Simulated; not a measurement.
# Formation energy and levels of the vacancy V_Na (site 1) in Na3BrO (Pm-3m)

Aim: at which Fermi levels does V_Na (site 1) in Na3BrO (Pm-3m) change its charge? The model is a cell of 60 host atoms with 1 Na taken out.

Calculated with an electronic-structure code; place-levels on PBEsol runs: charge-transition levels and formation energies with image-charge correction and potential alignment at the atomic sites.

### Step 1. The starting structure

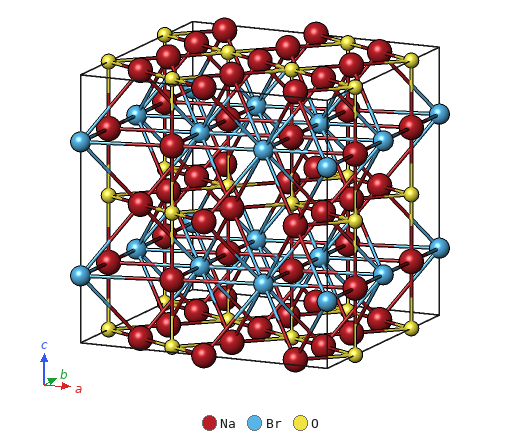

Start, viewed slightly off an axis; sodium red, bromine blue, oxygen yellow. Some periodic images of atoms are drawn too.

The cell holds 59 atoms: 35 Na, 12 Br and 12 O. Its edges and angles: a = 10.156 Å, b = 12.847 Å, c = 9.084 Å, α = 90.0°, β = 90.0°, γ = 108.4°. It derives from Na3BrO (space group Pm-3m). Nearest the centre at fractional (0.500, 0.500, 0.250): O15 at 2.27 Å, O43 at 2.27 Å, Na4 at 3.21 Å, Na35 at 3.21 Å, Na5 at 3.21 Å, Na34 at 3.21 Å, Br56 at 3.21 Å, Br11 at 3.21 Å.

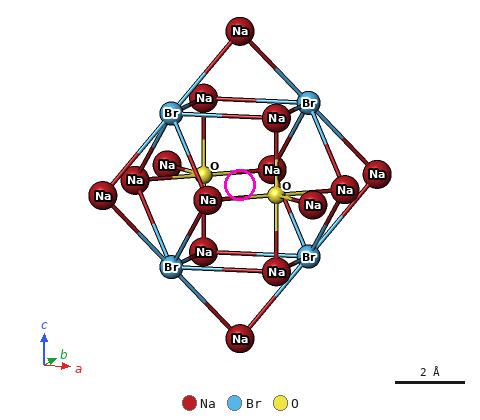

The atoms within 5 Å of the centre. A ring marks the centre wherever it is empty.

As a file:

```xyz
59
Lattice="9.0841 4.5420 0.0000 -9.0841 9.0841 0.0000 0.0000 0.0000 9.0841" Properties=species:S:1:pos:R:3 pbc="T T T"
Na    0.0000    2.2710    2.2710
Na    4.5420    2.2710    2.2710
Na    4.5420    6.8130    2.2710
Na   -2.2710    4.5420    2.2710
Na    2.2710    4.5420    2.2710
Na    6.8130    4.5420    2.2710
Na   -2.2710    2.2710    0.0000
Na    2.2710    2.2710    0.0000
Na    2.2710    6.8130    0.0000
Br    0.0000    0.0000    0.0000
Br    0.0000    4.5420    0.0000
Br    4.5420    4.5420    0.0000
O    -2.2710    2.2710    2.2710
O     2.2710    2.2710    2.2710
O     2.2710    6.8130    2.2710
Na    0.0000    2.2710    6.8130
Na    4.5420    2.2710    6.8130
Na    4.5420    6.8130    6.8130
Na   -2.2710    4.5420    6.8130
Na    2.2710    4.5420    6.8130
Na    6.8130    4.5420    6.8130
Na   -2.2710    2.2710    4.5420
Na    2.2710    2.2710    4.5420
Na    2.2710    6.8130    4.5420
Br    0.0000    0.0000    4.5420
Br    0.0000    4.5420    4.5420
Br    4.5420    4.5420    4.5420
O    -2.2710    2.2710    6.8130
O     2.2710    2.2710    6.8130
O     2.2710    6.8130    6.8130
Na   -4.5420    6.8130    2.2710
Na    0.0000   11.3551    2.2710
Na   -6.8130    9.0841    2.2710
Na   -2.2710    9.0841    2.2710
Na    2.2710    9.0841    2.2710
Na   -6.8130    6.8130    0.0000
Na   -2.2710    6.8130    0.0000
Na   -2.2710   11.3551    0.0000
Br   -4.5420    4.5420    0.0000
Br   -4.5420    9.0841    0.0000
Br    0.0000    9.0841    0.0000
O    -6.8130    6.8130    2.2710
O    -2.2710    6.8130    2.2710
O    -2.2710   11.3551    2.2710
Na   -4.5420    6.8130    6.8130
Na    0.0000    6.8130    6.8130
Na    0.0000   11.3551    6.8130
Na   -6.8130    9.0841    6.8130
Na   -2.2710    9.0841    6.8130
Na    2.2710    9.0841    6.8130
Na   -6.8130    6.8130    4.5420
Na   -2.2710    6.8130    4.5420
Na   -2.2710   11.3551    4.5420
Br   -4.5420    4.5420    4.5420
Br   -4.5420    9.0841    4.5420
Br    0.0000    9.0841    4.5420
O    -6.8130    6.8130    6.8130
O    -2.2710    6.8130    6.8130
O    -2.2710   11.3551    6.8130
```

Screening for the image-charge correction: ε∞ = 3.26, ε0 = 9.40, from a response run on this crystal (DFPT, PBEsol) at that run's own cell.

The cell's shortest repeat is 9.1 Å.

### Step 2. The runs of each charge state

A transition level is the Fermi level at which two charge states cost the same, so each charge needs its own total energy, at its own relaxed structure.

Random displacements of about 0.05 Å break the site symmetry at the start, so that the relaxation can reach a distorted minimum if there is one. Forces are taken at one point at (¼, ¼, ¼). The cell holds 1 electron more than the neutral one, with a uniform background that keeps it neutral on the whole.

The sampling was tested on the host first: at the k-points planned (1x1x1 shifted 0.25 0.25 0.25) its energy lies 0.000 eV an atom from the dense-mesh value, under the bound of 0.02 eV set for this test; that bounds the host's error, not the defect's.

One state's input; the others differ in charge, spin, start and seed, and in occupations where the table says so.

The input, qm1.relax/input.yaml:

```yaml
crystal:
  lattice:
    - [9.08406599, 4.54203299, 0.0]
    - [-4.54203299, 4.54203299, 0.0]
    - [0.0, 0.0, 4.54203299]
  atoms:
    - { symbol: Na, position: [0.16666667, 0.33333333, 0.5] }
    - { symbol: Na, position: [0.5, 0.0, 0.5] }
    - { symbol: Na, position: [0.83333333, 0.66666667, 0.5] }
    - { symbol: Na, position: [0.16666667, 0.83333333, 0.5] }
    - { symbol: Na, position: [0.5, 0.5, 0.5] }
    - { symbol: Na, position: [0.83333333, 0.16666667, 0.5] }
    - { symbol: Na, position: [0.0, 0.5, 0.0] }
    - { symbol: Na, position: [0.33333333, 0.16666667, 0.0] }
    - { symbol: Na, position: [0.66666667, 0.83333333, 0.0] }
    - { symbol: Br, position: [0.0, 0.0, 0.0] }
    - { symbol: Br, position: [0.33333333, 0.66666667, 0.0] }
    - { symbol: Br, position: [0.66666667, 0.33333333, 0.0] }
    - { symbol: O, position: [0.0, 0.5, 0.5] }
    - { symbol: O, position: [0.33333333, 0.16666667, 0.5] }
    - { symbol: O, position: [0.66666667, 0.83333333, 0.5] }
  supercell: [1, 2, 2]
  defects: [{ vacancy: 31 }]
total_charge: -1
basis:
  ecutwfc: 420
  xc_grid: 2
hamiltonian:
  xc: pbesol
kpoints:
  mp_grid: { grid: [1, 1, 1], shift: [0.25, 0.25, 0.25] }
scf:
  occupations: { method: fixed }
  max_iter: 100
output:
  forces: true
  charged_corrections: { epsilon: 3.26, static_epsilon: 9.4 }
relax:
  f_tol: 0.02
  max_steps: 80
  random_displacement: { amplitude: 0.05, seed: 2425 }
checkpoint:
  write: "../qm1.relax.run"
  compress: false
  write_wavefunctions: true
  write_every: 100000
```

On the command line:

```console
$ dft run input.yaml --threads 4 --pin off --max-ram 7536MiB --backend cpu --events-out ev --progress --plain --runs-dir out
```

Defect states can disperse in a cell of this size, so the energy is taken again at a 2×2×2 shifted mesh, on the relaxed structure.

The run of this state that the levels use, under PBEsol:

The input, qm1.point/input.yaml:

```yaml
crystal:
  checkpoint: "../qm1.relax.run"
  host: checkpoint
total_charge: -1
basis:
  ecutwfc: 420
  xc_grid: 2
hamiltonian:
  xc: pbesol
kpoints:
  mp_grid: { grid: [2, 2, 2], shift: [0.5, 0.5, 0.5] }
scf:
  occupations: { method: fermi_dirac, width: 0.01 }
  max_iter: 100
output:
  forces: true
  eigenvalues: true
  charged_corrections:
    epsilon: 3.26
    static_epsilon: 9.4
    defect_position: [0.5, 0.5, 0.25]
  eigenstates: { localisation: true }
  populations: true
  band_densities: [{ bands: [v1, v1] }, { bands: [c1, c1] }]
  write_density: true
  write_potential: true
  volumetric_format: npy
checkpoint:
  read: "../qm1.relax.run"
  write: "../qm1.point.run"
  compress: false
  write_wavefunctions: false
  write_every: 100000
```

Relaxations under PBEsol at one point at (¼, ¼, ¼); times on 4 threads of Intel Xeon 6975P-C (Granite Rapids), shared host:

```csv
charge,moment (μB),occupations,outcome,steps,largest displacement against the far atoms (Å),time
−1,0,fixed,converged,5,0.27,50 s
0,1,fixed,converged,4,0.22,2.5 min
+1,0,fixed,not converged,-,-,57 s
+1,0,fermi-dirac,converged,4,0.26,81 s
+1,2,fixed,not converged,-,-,2 min
+1,2,fermi-dirac,converged,4,0.23,3.3 min
```

Single points under PBEsol at a 2×2×2 shifted mesh; times on 4 threads of Intel Xeon 6975P-C (Granite Rapids), shared host:

```csv
charge,moment (μB),occupations,outcome,time
−1,0,fermi-dirac,converged,60 s
0,1,fermi-dirac,converged,3 min
+1,0,fermi-dirac,converged,82 s
+1,2,fermi-dirac,converged,3.8 min
```

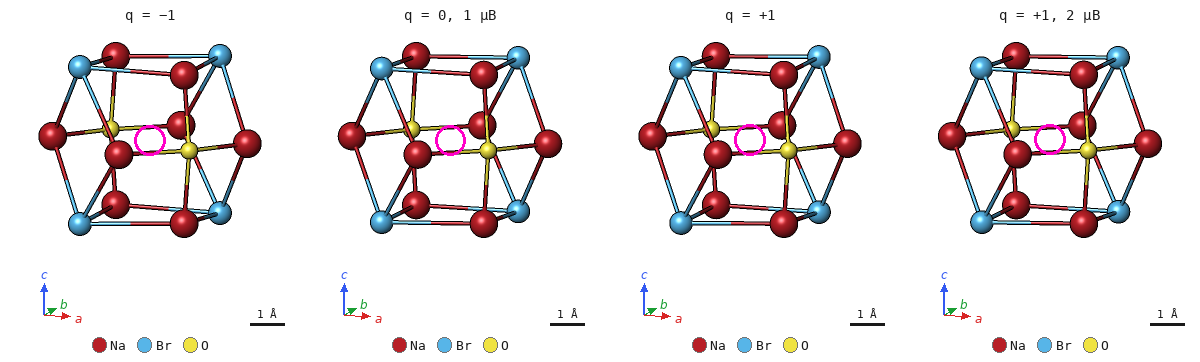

The structures near the centre after relaxation with PBEsol, by charge. A ring marks the centre wherever it is empty.

Distances (Å) from the ideal centre to the nearest atoms after relaxation with PBEsol:

```csv
charge,moment (μB),1.,2.,3.,4.,5.,6.
−1,0,O 2.46,O 2.47,Na 2.97,Na 2.97,Na 3.09,Na 3.09
0,1,O 2.43,O 2.44,Na 3.02,Na 3.03,Na 3.11,Na 3.11
+1,0,O 2.44,O 2.44,Na 2.99,Na 2.99,Na 3.10,Na 3.10
+1,2,O 2.43,O 2.45,Na 3.02,Na 3.02,Na 3.11,Na 3.11
```

### Step 3. Levels against the band edges, PBEsol

A charged cell interacts with its images and the background, and its potential has another zero than the host's. place-levels removes the first by a point-charge model, screened by the static dielectric constant since the ions have relaxed around the charge, and the second by comparing potentials at atoms far from the defect.

The host is a run of the defect-free crystal in the same cutoffs, grids and k-points, so that basis and sampling errors cancel in part in the differences. Its band edges come from a run of the primitive cell that searches the zone for them. The host is run in a cell of 15 atoms on a matching mesh. Chemical potentials are energies per atom of Na (bcc), run with the same functional and cutoff.

The input, levels.point.yaml:

```yaml
host:
  run: host.point.run
  levels_from: { run: edges.point.run }
states: [qm1.point.run, q0_M1.point.run, qp1.point.run, qp1_M2.point.run]
geometry_from:
  qm1.point.run: qm1.relax.run
  q0_M1.point.run: q0_M1.relax.run
  qp1.point.run: qp1.relax_smeared.run
  qp1_M2.point.run: qp1_M2.relax_smeared.run
chemical_potentials:
  Na:
    energy: -1475.868162
    dataset: "<sha256 of the dataset>"
epsilon: 3.26
static_epsilon: 9.4
vertical:
  - { from: qm1.point.run, to: qm1.point_neutral.run }
  - { from: qp1.point.run, to: qp1.point_neutral.run }
  - { from: qp1_M2.point.run, to: qp1_M2.point_neutral.run }
```

On the command line:

```console
$ dft place-levels levels.point.yaml -- --threads 4 --pin off --max-ram 7536MiB
```

Numbers of over 12 decimals in the logs are rounded to 6 here.

What it wrote:

```text
[... repeated set-up lines and file paths are left out, and long positions are rounded to six places ...]
(+1/0) 0.000 eV above the valence edge (-0.214 eV without the band-filling correction), 1.938 eV under the conduction edge
(0/-1) 0.327 eV above the valence edge, 1.611 eV under the conduction edge
formation energy of charge +1: +2.832 eV with the Fermi level at the valence edge
formation energy of charge 0: +2.832 eV with the Fermi level at the valence edge
formation energy of charge -1: +3.159 eV with the Fermi level at the valence edge
vertical -1 to 0: no energy, since no alignment is typed
  the change from vertical[0].from (qm1.point.run) to vertical[0].to (qm1.point_neutral.run): by its potential at epsilon 3.26 it stands at 0.500 0.500 0.251, with an rms radius of about 4.5 Å (2.9 2.8 2.0 Å across the planes of the cell's vectors); [...]
vertical +1 to 0: no energy, since no alignment is typed
  the change from vertical[1].from (qp1.point.run) to vertical[1].to (qp1.point_neutral.run): by its potential at epsilon 3.26 it stands at 1.000 0.000 0.750, with an rms radius of about 6.3 Å (3.8 4.2 2.7 Å across the planes of the cell's vectors); [...]
vertical +1 to 0: no energy, since no alignment is typed
  the change from vertical[2].from (qp1_M2.point.run) to vertical[2].to (qp1_M2.point_neutral.run): by its potential at epsilon 3.26 it stands at 0.495 0.495 0.749, with an rms radius of about 8.2 Å (4.4 5.5 4.3 Å across the planes of the cell's vectors); [...]
  edges by pbesol of host.levels_from (edges.point.run), its mesh sampled to repeats of 27.25 Å (the valence edge +0.043 eV and the conduction edge -0.624 eV from those of the host's own run), gap 1.938 eV; the host is sampled to repeats of 27.25 Å
  the defect's cells are sampled to repeats of 27.25 Å, like sampling
  charge +1: -91276.1979 eV with its correction of -0.063 eV, at epsilon 9.4, aligned at sites: -0.2678 eV, mean over 45 atomic sites at or beyond 4.54 Å from the defect at [0.5000, 0.5000, 0.2500], with +0.000000 for the charge's moments and without [...]
  states[3] (qp1_M2.point.run): levels filled in part (TS 0.015 eV): its energy is of no whole electron's
  charge 0: +0.000 eV for its dipole among its images, +0.000 omitted
  states[1] (q0_M1.point.run): levels filled in part (TS 0.007 eV): its energy is of no whole electron's
  charge -1: -91269.0307 eV with its correction of +0.334 eV, at epsilon 9.4, aligned at sites: -0.1298 eV, mean over 45 atomic sites at or beyond 4.54 Å from the defect at [0.5000, 0.5000, 0.2500], with -0.000316 for the charge's moments and without [...]
  charge +1: states[2] (qp1.point.run) stands 0.121 eV higher, with a moment of 0.00 μB against 2.00
  states[2] (qp1.point.run): levels filled in part (TS 0.025 eV): its energy is of no whole electron's
  of states[3] (qp1_M2.point.run): it parts from the run at its places by a charge that spreads by about 4.3 Å along one vector (1.6 Å or more is wide), by its potential at epsilon 3.26, taken for that of held ions (one typed too small widens it), where the [...]
  of states[0] (qm1.point.run): it parts from the run at its places by a charge that spreads by about 2.9 Å along one vector (1.7 Å or more is wide), by its potential at epsilon 3.26, taken for that of held ions (one typed too small widens it), where the cell [...]
  of states[2] (qp1.point.run): it parts from the run at its places by a charge that spreads by about 3.8 Å along one vector (1.7 Å or more is wide), by its potential at epsilon 3.26, taken for that of held ions (one typed too small widens it), where the cell [...]
  of vertical[0].from (qm1.point.run): it parts from the run at its places by a charge that spreads by about 2.9 Å along one vector (1.7 Å or more is wide), by its potential at epsilon 3.26, taken for that of held ions (one typed too small widens it), where [...]
  vertical[0].to (qm1.point_neutral.run): levels filled in part (TS 0.009 eV): its energy is of no whole electron's
  vertical[1].from (qp1.point.run): levels filled in part (TS 0.025 eV): its energy is of no whole electron's
  of vertical[1].from (qp1.point.run): it parts from the run at its places by a charge that spreads by about 3.8 Å along one vector (1.7 Å or more is wide), by its potential at epsilon 3.26, taken for that of held ions (one typed too small widens it), where [...]
  vertical[1].to (qp1.point_neutral.run): levels filled in part (TS 0.008 eV): its energy is of no whole electron's
  vertical[2].from (qp1_M2.point.run): levels filled in part (TS 0.015 eV): its energy is of no whole electron's
  of vertical[2].from (qp1_M2.point.run): it parts from the run at its places by a charge that spreads by about 4.3 Å along one vector (1.6 Å or more is wide), by its potential at epsilon 3.26, taken for that of held ions (one typed too small widens it), [...]
  vertical[2].to (qp1_M2.point_neutral.run): levels filled in part (TS 0.007 eV): its energy is of no whole electron's
  of vertical[2].to (qp1_M2.point_neutral.run): it set out from the moments of a save, which an earlier run chose (saved_moments_taken)
```

The job ended after 0.41 s (4 threads of Intel Xeon 6975P-C (Granite Rapids), shared host).

Under PBEsol the gap is 1.94 eV, (+1/0) 0.00 (with band filling), (0/−1) 0.33 eV.

(Part 1 of 2 ends here.)

[Logs are printed without paths, hosts, clocks, repeated set-up lines and the standing remarks that a program may print on its own settings, such as how far it seeks lower states.]

[Hosts, paths, dates, database ids (printed as entryN), source tags and the programs' standing remarks are cut or masked in the printed files.]

[Where a table of states has a column of steps, it counts the stored structures, which are thinned; the runs took as many ionic steps or more.]

[A defect's name tells the site on which it was built; relaxed atoms can leave that site.]

[For some hosts the program warned that the k-mesh of the response run may be too coarse for force constants and the static dielectric constant; such warnings are not shown here.]
